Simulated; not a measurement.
## RbBr: convergence and level of theory in optics

Settings are changed, step by step, from a base run on RbBr. The cell comes from an older database entry, whose edges can differ from later determinations, mostly by under a per cent.

Program: an electronic-structure code. Level of theory: DFT, PBE, plane-wave PAW, default files, scalar-relativistic, independent-particle optical response without local fields. Results are calculated unless marked as measured.

The database entry behind the starting cell differs from later determinations by our own check (about 0.5 % short), so it need not match the best structure at ambient conditions.

## (1) The starting structure

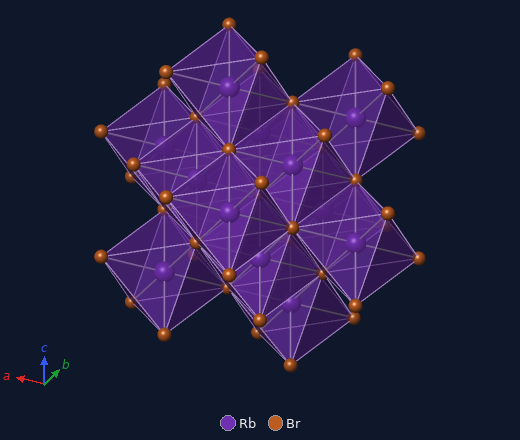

The starting structure, seen from a free direction (rubidium purple, bromine orange). This picture shows the conventional cell, with its axes. Some periodic images of atoms are drawn too.

## (2) Spectrum

With the density converged, the vertical transitions are summed over the zone.

Contents of input.yaml:

```yaml
crystal:
  lattice:
    - [0.0, 3.427, 3.427]
    - [3.427, 0.0, 3.427]
    - [3.427, 3.427, 0.0]
  atoms:
    - { symbol: Rb, position: [0.0, 0.0, 0.0] }
    - { symbol: Br, position: [0.5, 0.5, 0.5] }
kpoints:
  mp_grid: { grid: [6, 6, 6] }
scf:
  occupations: { method: fixed }
hamiltonian:
  xc: pbe
  pseudopotentials: { kind: paw }
output:
  optics:
    e_range: [0, 20]
    de: 0.05
    sigma: 0.15
    nscf_kmesh: { grid: [8, 8, 8] }
    bands: { spectra_wanted_up_to: 20 }
```

Launch:

```sh
> dft run input.yaml --threads 4 --pin off --max-ram 8192MiB --backend cpu --events-out ev --progress --plain --runs-dir out
```

Numbers of over 12 decimals in the logs are rounded to 6 here.

Output:

```text
[...]
Crystal: 2 atoms, lattice volume = 80.496 Å³
Basis set: ecut = 420 eV, 1591 PW (Γ)
Bands: 12, of which v1, the nominal top of the filled ones, is band 8 counted from 1 (7 counted from 0)
[...]
Space group: Fm-3m (ITA 225), of the structure as read, at distance tolerance 4.3e-5 Å
k-points: 16 of 216
[...]
preconditioner: auto → none  [insulator: Δε(μ)=4.357 eV  Ē_g=13.347 eV  n_scr=14 (ndim 8)  ℏωp=15.5 eV  f_vac=0.082  ε∞_Penn≈2.3]
[...]
SCF 1 converged in 7 iterations: F = -6054.053396 eV  dr2 = 6.53e-13
[...]
SCF converged after 7 iterations
Free energy (F): -6054.053396 eV
[...]
Fermi energy:    1.219748 eV
[...]
(head of the table of spectra)
# eps_inf(xx yy zz) = 2.819231 2.819231 2.819231
# eps_inf_bands = all
# eps_inf_summed_bands(xx yy zz) = 2.813205 2.813205 2.813205
# eps_inf_completed(xx yy zz) = 2.819231 2.819231 2.819231
# k_sum = mesh_cells
# eps2_relative_error = 0.0007
# eps_inf_relative_error = 0.0042
# f_sum_n_eff(xx yy zz) = 14.964417 14.964417 14.964417 of n_electrons = 16.000000
# f_sum_n_eff_momentum_only(xx yy zz) = 15.404110 15.404110 15.404110
# n_bands = 43
# n_bands_set_by = photon_energy
# valid_up_to_ev = 29.467538
# evaluated_top_ev = 58.500000
# all_electron_strengths = true
# band_completion = completed
# lanczos_steps = 4
# wanted_up_to_ev = 20.000000
# change_inside_cells = 0.0000 (estimated)
```

It took 3.1 s on 4 threads of Intel Xeon 6975P-C (Granite Rapids), shared host; peak memory 0.75 GiB.

Numbers from this step:

* electronic dielectric constant ε∞, mean over x, y and z (by symmetry where fewer were run): 2.819
* absorption onset, first axis (α over 10⁴ cm⁻¹, or the direct gap if that lies higher): 4.365 eV
* main peak of Im epsilon, first axis: 7.178 eV
* least direct gap on the mesh: 4.365 eV
* bands summed: 43
* spectra valid up to: 29.47 eV
* program's estimate of the k-sum error in Im epsilon: 0.07 %
* electrons in the f-sum: 14.96

The Im ε, any direction has structure finer than the step of the table below, so its rows give means over 1 eV, whole bins alone (the curve runs from 0 to 20 eV). Peaks (eV: height): 7.2: 4.81, 9.2: 4.74, 14.4: 2.58, 17.6: 2.67, 19.6: 2.27.

Im ε, any direction against photon energy; means over each step:

| photon energy (eV) | Im ε, any direction |
| --- | --- |
| 3 | 0 |
| 4 | 0.0336 |
| 5 | 0.600 |
| 6 | 1.77 |
| 7 | 3.68 |
| 8 | 1.93 |
| 9 | 3.88 |
| 10 | 2.56 |
| 11 | 0.904 |
| 12 | 0.924 |
| 13 | 0.644 |
| 14 | 1.42 |
| 15 | 2.04 |
| 16 | 1.23 |
| 17 | 1.53 |
| 18 | 2.06 |
| 19 | 1.20 |

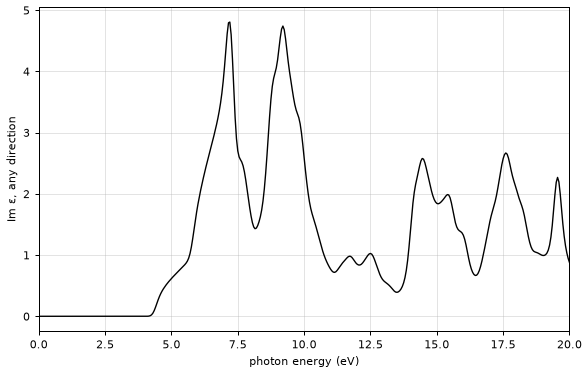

Im ε, any direction against photon energy.

## (3) Spin-orbit coupling

Spin-orbit coupling splits p, d and f bands, most on heavy atoms, and doubles the states to solve for.

This step: DFT, PBE, plane-wave PAW, default files, with spin-orbit coupling, independent-particle optical response without local fields.

Edit input.yaml of step 2 so:

```diff
@@ -14,3 +14,6 @@
   xc: pbe
-  pseudopotentials: { kind: paw }
+  pseudopotentials: { kind: paw_fr }
+magnetization:
+  noncollinear: true
+  spin_orbit: true
 output:
```

Output:

```text
[...]
Crystal: 2 atoms, lattice volume = 80.496 Å³
Basis set: ecut = 420 eV, 1591 PW (Γ)
Bands: 24, of which v1, the nominal top of the filled ones, is band 16 counted from 1 (15 counted from 0)
[...]
k-points: 16 of 216
[...]
SCF 1 converged in 8 iterations: F = -6054.924922 eV  dr2 = 8.18e-12
[...]
SCF converged after 8 iterations
Magnetization: |M| = 0.0000 μB,  M = (+0.0000, +0.0000, +0.0000) μB
[...]
Free energy (F): -6054.924922 eV
[...]
Fermi energy:    1.380637 eV
[...]
(head of the table of spectra)
# eps_inf(xx yy zz) = 2.822685 2.822685 2.822685
# eps_inf_bands = all
# eps_inf_summed_bands(xx yy zz) = 2.816486 2.816486 2.816486
# eps_inf_completed(xx yy zz) = 2.822685 2.822685 2.822685
# k_sum = mesh_cells
# eps2_relative_error = 0.0005
# eps_inf_relative_error = 0.0042
# f_sum_n_eff(xx yy zz) = 14.949120 14.949120 14.949120 of n_electrons = 16.000000
# f_sum_n_eff_momentum_only(xx yy zz) = 15.380609 15.380609 15.380609
# n_bands = 85
# n_bands_set_by = photon_energy
# valid_up_to_ev = 29.311993
# evaluated_top_ev = 58.450000
# all_electron_strengths = true
# band_completion = completed
# lanczos_steps = 4
# wanted_up_to_ev = 20.000000
# change_inside_cells = 0.0000 (estimated)
```

It took 27 s on 4 threads; peak memory 1.5 GiB; 1.7 min of CPU time.

Read-outs, printed or worked out from the files:

- electronic dielectric constant ε∞, mean over x, y and z (by symmetry where fewer were run): 2.823
- absorption onset, first axis (α over 10⁴ cm⁻¹, or the direct gap if that lies higher): 4.221 eV
- main peak of Im epsilon, first axis: 9.118 eV
- least direct gap on the mesh: 4.204 eV
- bands summed: 85
- spectra valid up to: 29.31 eV
- program's estimate of the k-sum error in Im epsilon: 0.05 %
- electrons in the f-sum: 14.95

The Im ε has structure finer than the step of the table below, so its rows give means over 1 eV, whole bins alone (the curve runs from 0 to 20 eV). Peaks (eV: height): base run 7.2: 4.81, 9.2: 4.74, 14.4: 2.58, 17.6: 2.67, 19.6: 2.27; spin-orbit coupling 7.1: 4.39, 9.1: 4.42, 14.5: 2.45, 17.4: 2.14, 19.3: 1.85.

The runs together. Table of Im ε by photon energy; means over each step:

| photon energy (eV) | base run | spin-orbit coupling |
| --- | --- | --- |
| 3 | 0 | 0 |
| 4 | 0.0336 | 0.0637 |
| 5 | 0.600 | 0.594 |
| 6 | 1.77 | 1.82 |
| 7 | 3.68 | 3.56 |
| 8 | 1.93 | 2.07 |
| 9 | 3.88 | 3.76 |
| 10 | 2.56 | 2.56 |
| 11 | 0.904 | 0.950 |
| 12 | 0.924 | 0.920 |
| 13 | 0.644 | 0.642 |
| 14 | 1.42 | 1.46 |
| 15 | 2.04 | 2.00 |
| 16 | 1.23 | 1.21 |
| 17 | 1.53 | 1.67 |
| 18 | 2.06 | 1.81 |
| 19 | 1.20 | 1.43 |

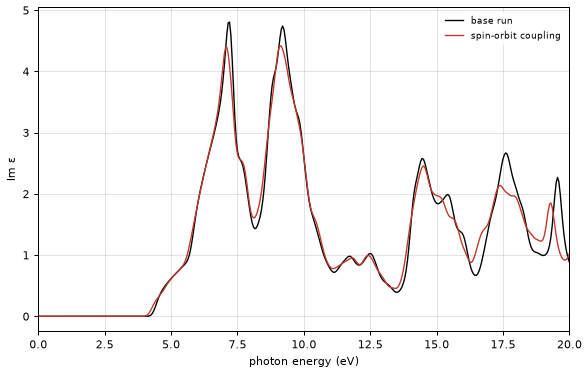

Im ε against photon energy.

ε∞ stays at 2.82, the least direct gap goes from 4.36 to 4.20 eV, the onset goes from 4.36 to 4.22 eV and the main peak, at 7.18 eV before, now lies at 9.12 eV (another peak of like height takes the lead), at 8.6 times the base run's time.

## (4) What came out

```json
{
 "electronic dielectric constant ε∞, mean over x, y and z (by symmetry where fewer were run) (independent particles)": "2.82",
 "absorption onset, first axis (α over 10⁴ cm⁻¹, or the direct gap if that lies higher)": "4.36 eV",
 "main peak of Im epsilon, first axis": "7.18 eV"
}
```

What this shows: ε∞ changes by under 1 % in “spin-orbit coupling”. Absorption passes 10⁴ cm⁻¹ from the direct gap on, 4.36 eV, in the ultraviolet, so the visible is passed. Excitons and phonon-assisted transitions are missing, and so are local fields; PBE gaps are as a rule too small, which pulls the onset down and ε∞ up. In the base run ε includes the program's bounded estimate of what the bands above those summed add.

[Logs are printed without paths, hosts, clocks, repeated set-up lines and the standing remarks that a program may print on its own settings, such as how far it seeks lower states.]

[Hosts, paths, dates, database ids (printed as entryN), source tags and the programs' standing remarks are cut or masked in the printed files.]
